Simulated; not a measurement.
Run report: CdF2, single-point calculation

System: CdF2 (3 atoms in the cell).
Method: DFT PBE, scalar-relativistic, plane waves, PAW, no spin polarisation.

The structure derives from an entry of the Crystallography Open Database. Figures and captions count atoms from 1; the log counts them from 0 in places.

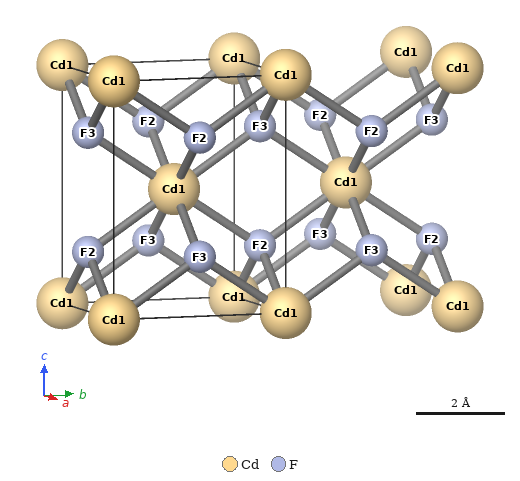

Fig. 1: The structure (ball-and-stick view of the cell 2 times as large as that of the calculation, set on its symmetry axes, repeated 1 × 2 × 1, seen slightly off an axis; atoms are numbered from 1 in the order of the input). Near neighbours in the crystal (not all of them lie inside the picture): Cd has 8 F at 2.26 to 2.49 Å; F has 4 Cd at 2.26 to 2.49 Å.

Input file
```yaml
crystal:
  lattice:
    - [-0.2009988431, 2.7402705265, 2.7402705265]
    - [2.7402705265, -0.2009988431, 2.7402705265]
    - [2.5392716834, 2.5392716834, 0.0]
  atoms:
    - { symbol: Cd, position: [0.0, 0.0, 0.0] }
    - { symbol: F, position: [0.25, 0.25, 0.25] }
    - { symbol: F, position: [0.75, 0.75, 0.75] }
basis:
  ecutwfc: 520.0
kpoints:
  mp_grid: { grid: [8, 8, 8] }
hamiltonian:
  xc: pbe
  pseudopotentials: { kind: paw }
scf:
  occupations: { method: gaussian, width: 0.05 }
output:
  forces: true
  stress: true
  eigenvalues: true
  write_density: true
  write_potential: true
  elf: true
  volumetric_format: npy
```

Run on 1 thread of Arm Neoverse N1, 98 GiB of memory available, shared host.

Command:
```bash
dft run input.yaml --threads 1 --pin off --max-ram 2048MiB --backend cpu --events-out ev --progress --plain --runs-dir out
```

The program's output
```
Engine: dft, aarch64-unknown-linux-gnu
Pseudopotentials: kind: paw
Pseudopotential: Cd, paw, valence charge 20, recommended cutoff 420 eV (normal), Cd.paw
Pseudopotential: F, paw, valence charge 7, recommended cutoff 420 eV (normal), F.paw
Functional definition: PBE
  parameter kappa = 0.804
  parameter beta = 0.06672455060314922
  exchange = pbe_x(kappa = kappa, mu = beta*pi^2/3)
  correlation = pbe_c(beta = beta)
Crystal: 3 atoms, lattice volume = 40.932 Å³
Basis set: ecut = 520 eV, 1107 PW (Γ), exchange–correlation on 60×60×54 points (8 copies of the dense FFT grid, shifted against one another)
Bands: 21, of which v1, the nominal top of the filled ones, is band 17 counted from 1 (16 counted from 0)
Symmetry: 8 space group operations
Space group: Immm (ITA 71), of the structure as read, at distance tolerance 3.4e-5 Å
k-points: 95 of 512
Non-local potential: Cd, projectors of the file, l = 0: 3, l = 1: 2, l = 2: 2, l = 3: 1
Non-local potential: F, projectors of the file, l = 0: 2, l = 1: 2, l = 2: 1
PAW form: soft (Blöchl's): semilocal exchange-correlation on the pseudo side does not see the compensation charge
PAW one-centre angular grid: Cd, 590 points (default); XC on 64 Gauss nodes
PAW one-centre angular grid: F, 110 points (default); XC on 64 Gauss nodes
Initial density: superposition of atomic densities (neutral atoms: chi_scale 0, normalization atom), corrected by the library's trained network
Initial wavefunctions: pseudopotential atomic-orbital guess
Functional: x = pbe(κ = 0.804, μ = 0.2195149727645171), c = pbe(β = 0.06672455060314922)
SCF iter   1: F=—  HF=-9872.123395 eV  |F-HF|=—  |Δ(HF+E_count)|=         —  Δρ=1.25e-3  dr2=1.02e-4  ethr=1.77e-3  ⟨swp⟩=5.9  Hψ=8327  notcnv=0
preconditioner: auto → none  [insulator: Δε(μ)=2.883 eV  Ē_g=16.270 eV  σ=0.050 eV  W_gap=1.00  n_scr=14 (ndim 8)  ℏωp=29.6 eV  f_vac=0.144  D(μ)=0.00/eV (n_scr^D=0)  ε∞_Penn≈4.3]
SCF iter   2: F=—  HF=-9872.124398 eV  |F-HF|=—  |Δ(HF+E_count)|=   1.00e-3  Δρ=5.90e-4  dr2=4.27e-5  ethr=3.00e-7  ⟨swp⟩=3.0  Hψ=4584  notcnv=0
SCF iter   3: F=—  HF=-9872.124547 eV  |F-HF|=—  |Δ(HF+E_count)|=   1.49e-4  Δρ=4.24e-4  dr2=4.25e-5  ethr=1.26e-7  ⟨swp⟩=2.0  Hψ=3211  notcnv=0
SCF iter   4: F=—  HF=-9872.124540 eV  |F-HF|=—  |Δ(HF+E_count)|=   6.96e-6  Δρ=4.81e-5  dr2=6.29e-7  ethr=1.25e-7  ⟨swp⟩=2.0  Hψ=2737  notcnv=0
iter 5 did not close the SCF: its close was put off for the readings that it lacked (scf_convergence_deferred on its scf_iter line)
SCF iter   5: F=-9872.124541 eV  HF=-9872.124541 eV  |F-HF|=1.16e-7  |Δ(HF+E_count)|=   4.55e-7  Δρ=1.77e-5  dr2=4.76e-8  ethr=1.85e-9  ⟨swp⟩=2.0  Hψ=2986  notcnv=0
SCF iter   6: F=-9872.124541 eV  HF=-9872.124541 eV  |F-HF|=1.13e-8  |Δ(HF+E_count)|=   1.34e-7  Δρ=7.16e-6  dr2=1.39e-8  ethr=1.40e-10  ⟨swp⟩=5.0  Hψ=11393  notcnv=0
SCF 1 converged in 6 iterations: F = -9872.124541 eV  dr2 = 1.39e-8
  greatest PAW one-centre occupation: 1.000 electrons in one spin orbital (limit 2), on the Cd atom at site 0 (counted from 0), in its partial waves of l = 1
SCF converged after 6 iterations
Free energy (F): -9872.124541 eV
Harris-Foulkes:  -9872.124541 eV  (|F-HF|=1.13e-8)
Internal energy: -9872.124541 eV  (E = F + TS)
E sigma→0 (E₀):  -9872.124541 eV
Fermi energy:    7.356336 eV
--- Per-component energies (eV) ---
  E_band       = -503.120555
  E_kinetic    = 917.529282
  E_local      = -4352.634399  (includes V_loc(G=0)·N_el)
  E_nonlocal   = 184.264808
  E_hartree    = 1924.975975
  E_xc         = -334.948818
  E_vxc        = -424.307993  (∫ρ·V_xc dr)
  E_paw        = -4487.831975  (= ΣΔE_a)
  E_vpaw       = -677.929042  (= ΣTr[D̂ρ^β])
  E_aug_tail   = 0.001359  (compensation charges beyond the density's cutoff)
  E_ewald      = -3723.480773
  E_smearing   = -0.000000  (= −TS)
  E_closure    = -0.000000  (closes the sum)
  Σ components = -9872.124541   (vs F -9872.124541, Δ=0.00e0)
--- Forces (eV/Å), atoms counted from 1 ---
  atom   1  Cd     0.00000000     0.00000000     0.00000000
  atom   2  F      0.00000000    -0.00000000     0.23013627
  atom   3  F     -0.00000000     0.00000000    -0.23013627
  max |Σ_I F_I| component: 1.73e-18 eV/Å
--- Stress (GPa, compression-positive) ---
        2.481187       3.234658       0.000000
        3.234658       2.481187       0.000000
        0.000000       0.000000       2.325717
  P = ⅓ Tr σ = 2.4294 GPa (24.294 kbar)
--- Band table (eV; the first three rows and the last of 95) ---
  k-point 0: bands = ["-92.7061", "-53.8443", "-53.7972", "-53.7831", "-14.8421", "-13.8820", "0.1596", "0.2131", "0.3560", "1.3071", "1.3118", "4.6367", "4.8327", "4.9410", "5.0887", "5.1290", "5.5613", "8.8018", "16.9890", "18.4128", "19.7519"]
  k-point 1: bands = ["-92.7061", "-53.8443", "-53.7973", "-53.7836", "-14.7931", "-13.9219", "0.2562", "0.3493", "0.4215", "1.2800", "1.2808", "4.2644", "4.6993", "4.8268", "5.0292", "5.1081", "5.4850", "9.4145", "17.2386", "18.1020", "19.2537"]
  k-point 2: bands = ["-92.7060", "-53.8444", "-53.7975", "-53.7848", "-14.6635", "-14.0267", "0.4311", "0.5662", "0.7596", "1.2386", "1.2488", "3.5994", "4.4251", "4.5593", "4.6266", "5.1258", "5.3441", "10.7726", "16.8768", "17.8762", "19.5677"]
  k-point 94: bands = ["-92.7060", "-53.8451", "-53.7990", "-53.7837", "-14.4235", "-14.2160", "0.4412", "0.7883", "1.3248", "1.4059", "1.5132", "2.7997", "2.8530", "3.2326", "5.2558", "5.5039", "5.9109", "13.4803", "15.2598", "17.6669", "18.3899"]
```

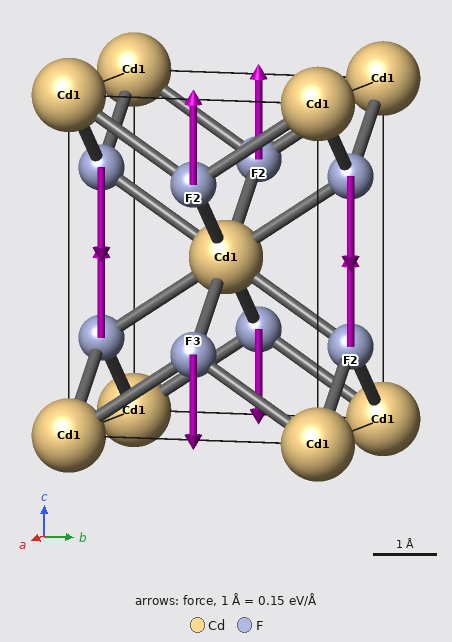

Fig. 2: Forces on the atoms as pink arrows (ball-and-stick view of the cell 2 times as large as that of the calculation, set on its symmetry axes, seen slightly off an axis; atoms are numbered from 1 in the order of the input). The largest act on F2, F3 (0.23 eV/Å). The geometry is not a stationary point of this energy.

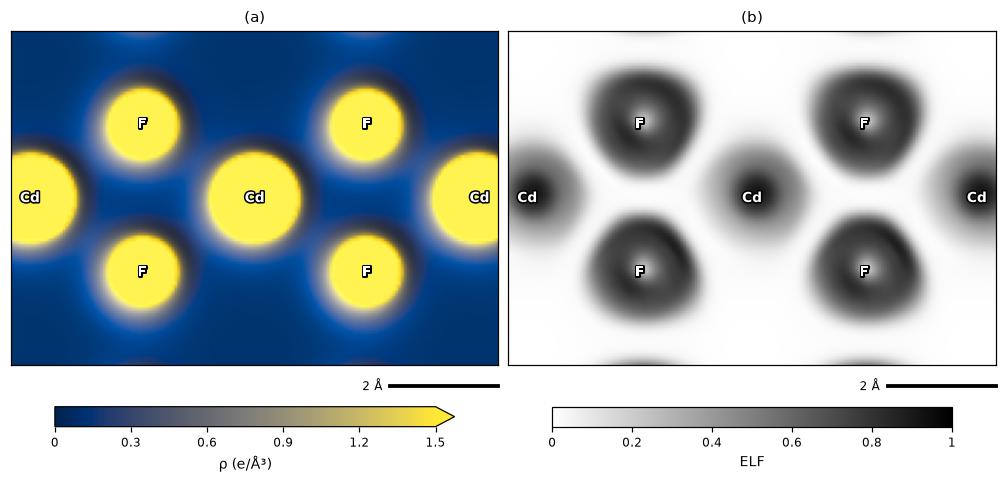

Fig. 3: (a) valence charge density (pseudo); (b) ELF on the (100) plane of the conventional cell. Cd–F (2.49 Å): ρ at the midpoint is about 0.22 e/Å³; the ELF is about 0.05 at the midpoint (ionic bonding with no shared pair). Away from the nuclei the density in this plane falls to 0.006 e/Å³ at its lowest. The strong features right at Cd lie inside the PAW spheres (semicore, d or f shells) and say nothing about bonding. In a PAW calculation such maps are meaningful between the atoms, not at the nuclei.

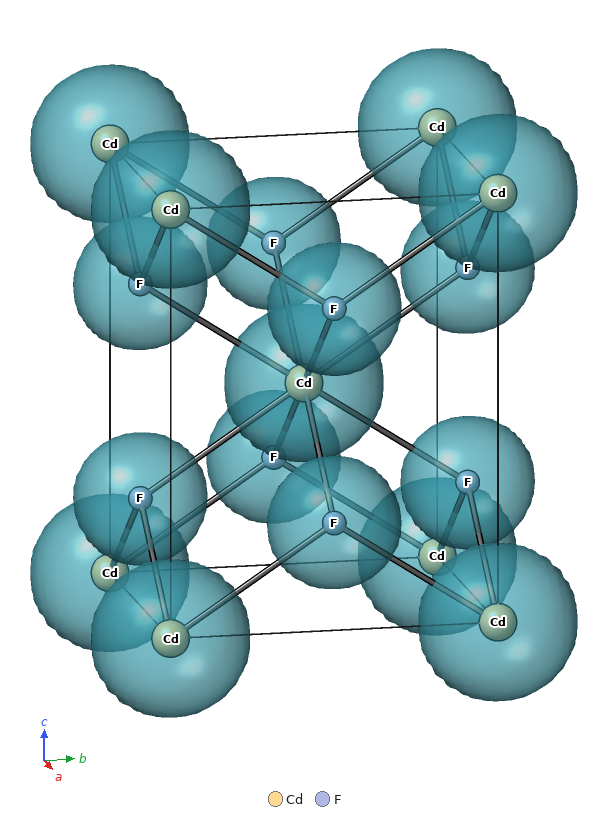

Fig. 4: Isosurface of the valence charge density (pseudo) at 0.6 e/Å³ (cyan), seen slightly off an axis. Sticks mark near contacts. The outline is the cell set on symmetry axes. At this value the density breaks into separate islands; it holds about 85 % of the electrons treated as valence (semicore included). It is pinched off along the Cd–F (2.26 Å) and Cd–F (2.49 Å) contacts. On the grid the lowest density along these lines, outside the cores, is 0.37 e/Å³ (Cd–F, 2.26 Å) and 0.21 e/Å³ (Cd–F, 2.49 Å).

Summary

```csv
quantity,value
outcome,converged
space group (tolerance 0.01 Å),Immm (71)
electrons treated,34
free energy,−9872.1245 eV
Fermi energy,7.356 eV
gap on the k-point mesh,2.89 eV
pressure,2.43 GPa
largest force (length of the vector),0.230 eV/Å
wall time,12 s
peak memory,0.36 GiB
```
